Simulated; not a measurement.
# Single-point calculation, with input and output: Ti$_{2}$O

- system: Ti$_{2}$O (P1, 9 atoms in the cell)
- method: DFT PBE, scalar-relativistic, plane waves, PAW, no spin polarisation

The structure derives from a Materials Project entry. It belongs to a series of runs on one base structure; here: kmesh displaced: [4, 6, 4] Gamma-centred. Figures and captions count atoms from 1; the log counts them from 0 in places.

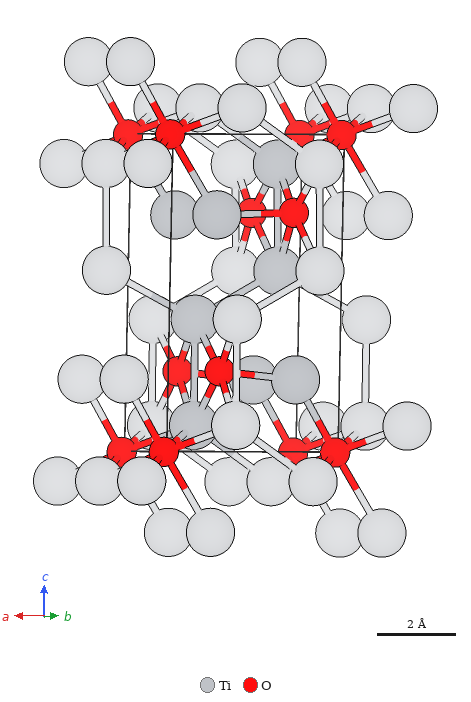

Figure 1. The structure (ball-and-stick view of the cell of the calculation, seen at an oblique angle; neighbours outside the cell are drawn fainter). An atom can appear more than once, as a periodic image.

Input file
```yaml
crystal:
  lattice:
    - [4.7318485379, -0.0486151719, 0.0323424161]
    - [-0.0307163946, 2.9457449845, -0.0148121403]
    - [-0.232708971, -0.0383590597, 8.2123172827]
  atoms:
    - { symbol: Ti, position: [0.7307453606, 0.531523917, 0.0822787238] }
    - { symbol: Ti, position: [0.2498416814, 0.5016779281, 0.5698027805] }
    - { symbol: Ti, position: [0.259143706, 0.477385755, 0.9060725962] }
    - { symbol: Ti, position: [0.7318964788, 0.5226602614, 0.4167438581] }
    - { symbol: Ti, position: [0.7350344452, 0.0020943664, 0.7455324246] }
    - { symbol: Ti, position: [0.2566099291, 0.0013185089, 0.2267793313] }
    - { symbol: O, position: [0.7085881379, 0.0346544411, 0.2528448752] }
    - { symbol: O, position: [0.2886741261, 0.0121954758, 0.7526944768] }
    - { symbol: O, position: [0.0262117731, 0.0398643073, -0.0016386215] }
basis:
  ecutwfc: 420
kpoints:
  mp_grid: { grid: [4, 6, 4] }
hamiltonian:
  xc: pbe
scf:
  occupations: { method: gaussian, width: 0.1 }
output:
  forces: true
  stress: true
  eigenvalues: true
```

Run on 2 threads of AMD EPYC (Zen 3), 189 GiB of memory available, shared host.

Run as:
```bash
dft run input.yaml --threads 2 --pin off --max-ram 5120MiB --backend cpu --events-out ev --progress --plain --runs-dir out
```

Output
```
Engine: dft, x86_64-unknown-linux-gnu
Pseudopotentials: kind: paw
Pseudopotential: Ti, paw, valence charge 12, recommended cutoff 420 eV (normal), Ti.paw
Pseudopotential: O, paw, valence charge 6, recommended cutoff 420 eV (normal), O.paw
Functional definition: PBE
  parameter kappa = 0.804
  parameter beta = 0.06672455060314922
  exchange = pbe_x(kappa = kappa, mu = beta*pi^2/3)
  correlation = pbe_c(beta = beta)
Crystal: 9 atoms, lattice volume = 114.477 Å³
Basis set: ecut = 420 eV, 2227 PW (Γ), exchange–correlation on 64×40×120 points (8 copies of the dense FFT grid, shifted against one another)
Bands: 54, of which v1, the nominal top of the filled ones, is band 45 counted from 1 (44 counted from 0)
Symmetry: 1 space group operations
Space group: P1 (ITA 1), of the structure as read, at distance tolerance 4.9e-5 Å
k-points: 52 of 96 (time reversal used)
Non-local potential: Ti, projectors of the file, l = 0: 3, l = 1: 2, l = 2: 3, l = 3: 1
Non-local potential: O, projectors of the file, l = 0: 2, l = 1: 2, l = 2: 1
PAW form: soft (Blöchl's): semilocal exchange-correlation on the pseudo side does not see the compensation charge
PAW one-centre angular grid: Ti, 590 points (default); XC on 64 Gauss nodes
PAW one-centre angular grid: O, 110 points (default); XC on 64 Gauss nodes
Initial density: superposition of atomic densities (neutral atoms: chi_scale 0, normalization atom), corrected by the library's trained network
Initial wavefunctions: pseudopotential atomic-orbital guess
Functional: x = pbe(κ = 0.804, μ = 0.2195149727645171), c = pbe(β = 0.06672455060314922)
SCF iter   1: F=—  HF=-16708.088023 eV  |F-HF|=—  |Δ(HF+E_count)|=         —  Δρ=1.33e-2  dr2=3.28e-1  ethr=1.77e-3  ⟨swp⟩=6.2  Hψ=11157  notcnv=0
preconditioner: auto → Kerker (q_TF=auto, 2.621 Å⁻¹)  [metal: Δε(μ)=0.016 eV  Ē_g=7.795 eV  σ=0.100 eV  W_gap=0.09  n_scr=32 (ndim 8)  ℏωp=22.5 eV  f_vac=0.000  D(μ)=4.24/eV (n_scr^D=26)]
SCF iter   2: F=—  HF=-16708.057627 eV  |F-HF|=—  |Δ(HF+E_count)|=   3.04e-2  Δρ=5.67e-3  dr2=5.92e-2  ethr=3.64e-4  ⟨swp⟩=2.0  Hψ=3536  notcnv=0  defer=136
SCF iter   3: F=—  HF=-16708.052121 eV  |F-HF|=—  |Δ(HF+E_count)|=   5.51e-3  Δρ=1.39e-3  dr2=2.30e-3  ethr=6.57e-5  ⟨swp⟩=2.0  Hψ=3083  notcnv=0  defer=136
SCF iter   4: F=—  HF=-16708.051980 eV  |F-HF|=—  |Δ(HF+E_count)|=   1.40e-4  Δρ=5.51e-4  dr2=4.13e-4  ethr=2.56e-6  ⟨swp⟩=2.0  Hψ=3588  notcnv=0  defer=136
SCF iter   5: F=—  HF=-16708.051932 eV  |F-HF|=—  |Δ(HF+E_count)|=   4.84e-5  Δρ=1.44e-4  dr2=3.38e-5  ethr=4.59e-7  ⟨swp⟩=2.0  Hψ=3686  notcnv=0  defer=136
SCF iter   6: F=—  HF=-16708.051909 eV  |F-HF|=—  |Δ(HF+E_count)|=   2.29e-5  Δρ=4.49e-5  dr2=3.06e-6  ethr=3.75e-8  ⟨swp⟩=2.0  Hψ=4575  notcnv=0  defer=149
SCF iter   7: F=—  HF=-16708.051909 eV  |F-HF|=—  |Δ(HF+E_count)|=   1.38e-7  Δρ=1.48e-5  dr2=2.60e-7  ethr=3.40e-9  ⟨swp⟩=2.0  Hψ=3552  notcnv=0  defer=149
SCF iter   8: F=-16708.051909 eV  HF=-16708.051909 eV  |F-HF|=2.56e-8  |Δ(HF+E_count)|=   2.89e-8  Δρ=4.59e-6  dr2=3.52e-8  ethr=1.11e-10  ⟨swp⟩=12.3  Hψ=11374  notcnv=0
SCF 1 converged in 8 iterations: F = -16708.051909 eV  dr2 = 3.52e-8
  greatest PAW one-centre occupation: 0.999 electrons in one spin orbital (limit 2), on the Ti atom at site 2 (counted from 0), in its partial waves of l = 0
```

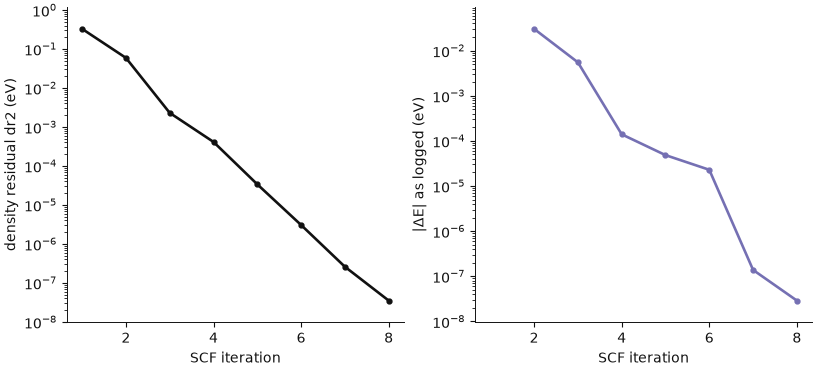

Figure 2. Convergence of the self-consistent field: density residual dr2 and size of the energy change against the SCF iteration. The residual falls at every step.

```
SCF converged after 8 iterations
Free energy (F): -16708.051909 eV
Harris-Foulkes:  -16708.051909 eV  (|F-HF|=2.56e-8)
Internal energy: -16708.030305 eV  (E = F + TS)
E sigma→0 (E₀):  -16708.041107 eV
Entropy (-TS):   -0.021604 eV (-2.400 meV/atom)
Fermi energy:    14.488330 eV
--- Per-component energies (eV) ---
  E_band       = -864.184948
  E_kinetic    = 2172.207749
  E_local      = -5872.301001  (includes V_loc(G=0)·N_el)
  E_nonlocal   = 190.585406
  E_hartree    = 2399.267016
  E_xc         = -810.774833
  E_vxc        = -1020.771061  (∫ρ·V_xc dr)
  E_paw        = -6760.354874  (= ΣΔE_a)
  E_vpaw       = -1132.443375  (= ΣTr[D̂ρ^β])
  E_aug_tail   = 0.008085  (compensation charges beyond the density's cutoff)
  E_ewald      = -8026.667855
  E_smearing   = -0.021604  (= −TS)
  E_closure    = -0.000000  (closes the sum)
  Σ components = -16708.051909   (vs F -16708.051909, Δ=0.00e0)
--- Forces (eV/Å), atoms counted from 1 ---
  atom   1  Ti     0.85199439    -0.12259715    -0.59226286
  atom   2  Ti    -0.31485189     0.15351352     0.19842774
  atom   3  Ti     1.15988407     2.88797686     0.88153449
  atom   4  Ti     0.53603843     0.33436593     0.74478025
  atom   5  Ti     0.07802189     0.21844412    -0.00967194
  atom   6  Ti    -0.05487113     0.53021325     0.39599659
  atom   7  O     -0.35771052    -0.59415348    -0.26145346
  atom   8  O      0.43907567    -1.47127024    -2.76820726
  atom   9  O     -2.33759506    -1.93650933     1.41088633
  max |Σ_I F_I| component: 2.99e-5 eV/Å
--- Stress (GPa, compression-positive) ---
        0.247061       3.376829      -2.526093
        3.376829       4.025380       1.807805
       -2.526092       1.807805       4.139048
  P = ⅓ Tr σ = 2.8038 GPa (28.038 kbar)
--- Band table (eV; the first three rows and the last of 52) ---
  k-point 0: bands = ["-42.9116", "-42.8196", "-42.7122", "-42.6986", "-42.5719", "-42.4675", "-19.6091", "-19.4234", "-19.3255", "-19.2000", "-19.1814", "-19.1081", "-19.0611", "-19.0226", "-19.0064", "-18.9363", "-18.8274", "-18.8176", "-18.7511", "-18.6695", "-18.6485", "-18.6125", "-18.6017", "-18.4307", "-6.8763", "-6.4254", "-5.7921", "6.0772", "6.8293", "7.0594", "7.3923", "7.6194", "7.6876", "7.7588", "8.4314", "9.1052", "10.2680", "11.8475", "12.0627", "12.7487", "13.5946", "13.7277", "14.0831", "14.5332", "14.5884", "14.7552", "14.8743", "15.0892", "15.2023", "15.4048", "15.5254", "15.5686", "15.6338", "16.2356"]
  k-point 1: bands = ["-42.9112", "-42.8202", "-42.7128", "-42.6981", "-42.5715", "-42.4676", "-19.6105", "-19.4330", "-19.3230", "-19.2070", "-19.1929", "-19.0975", "-19.0610", "-19.0057", "-18.9680", "-18.9398", "-18.8681", "-18.7933", "-18.7509", "-18.6890", "-18.6482", "-18.6115", "-18.6028", "-18.4309", "-6.8707", "-6.4327", "-5.7902", "6.0303", "6.8872", "7.0870", "7.3899", "7.6114", "7.6885", "7.7672", "8.4355", "8.9958", "10.4716", "11.4443", "12.4104", "12.8566", "13.3905", "13.5630", "14.1730", "14.5612", "14.5872", "14.7245", "14.9228", "15.1073", "15.2261", "15.3991", "15.4688", "15.7067", "15.8375", "16.0986"]
  k-point 2: bands = ["-42.9108", "-42.8207", "-42.7133", "-42.6976", "-42.5711", "-42.4678", "-19.6118", "-19.4419", "-19.3196", "-19.2211", "-19.1961", "-19.0858", "-19.0607", "-18.9677", "-18.9547", "-18.9301", "-18.9056", "-18.7793", "-18.7482", "-18.7171", "-18.6478", "-18.6101", "-18.6043", "-18.4311", "-6.8648", "-6.4403", "-5.7883", "5.9894", "6.9341", "7.1217", "7.3879", "7.6048", "7.6884", "7.7745", "8.4410", "8.8980", "10.8830", "10.9556", "12.7883", "12.9865", "13.0519", "13.3719", "14.2810", "14.5570", "14.5670", "14.7298", "14.9068", "15.1210", "15.2874", "15.3497", "15.5706", "15.8860", "15.9336", "16.0906"]
  k-point 51: bands = ["-42.8362", "-42.7954", "-42.6802", "-42.6699", "-42.5037", "-42.4633", "-19.7932", "-19.5838", "-19.4487", "-19.2634", "-19.1777", "-19.1599", "-19.1461", "-19.0385", "-19.0270", "-18.9773", "-18.9513", "-18.9283", "-18.9047", "-18.8380", "-18.7951", "-18.7415", "-18.5940", "-18.5179", "-6.2231", "-6.1918", "-6.0134", "6.2769", "6.4299", "6.6980", "7.2472", "7.3240", "7.5055", "7.5680", "7.7659", "9.0270", "12.7958", "12.8557", "13.0698", "13.1113", "13.1720", "13.2876", "13.3664", "13.4989", "13.9381", "14.8924", "15.3415", "15.4486", "15.6894", "16.1025", "16.2117", "16.3830", "16.4531", "16.5238"]
```

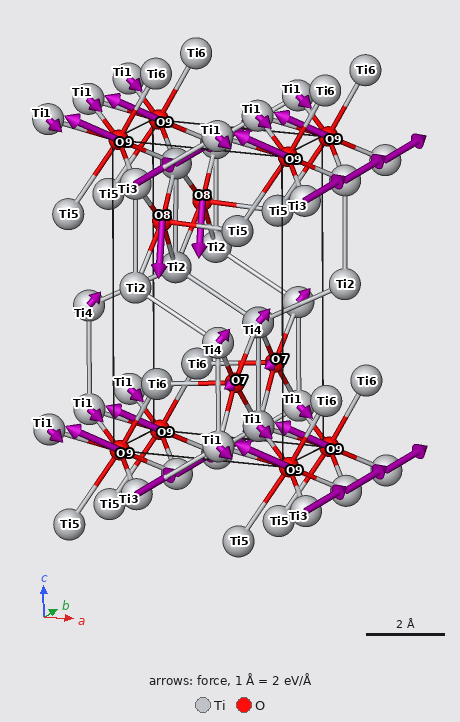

Figure 3. Forces on the atoms as pink arrows (ball-and-stick view of the cell of the calculation, seen slightly off an axis; neighbours outside the cell are drawn fainter; atoms are numbered from 1 in the order of the input); the smallest are left out. The largest act on O9 (3.35 eV/Å); Ti3 (3.23 eV/Å); O8 (3.17 eV/Å); Ti1 (1.04 eV/Å). The geometry is not a stationary point of this energy.

Summary

| quantity | value |
| --- | --- |
| outcome | converged |
| space group (tolerance 0.01 Å) | P1 (1) |
| electrons treated | 90 |
| free energy | −16708.0519 eV |
| Fermi energy | 14.488 eV |
| gap on the k-point mesh | none (metallic) |
| pressure | 2.80 GPa |
| largest force (length of the vector) | 3.347 eV/Å |
| wall time | 27 s (CPU time 52 s) |
| peak memory | 0.52 GiB |
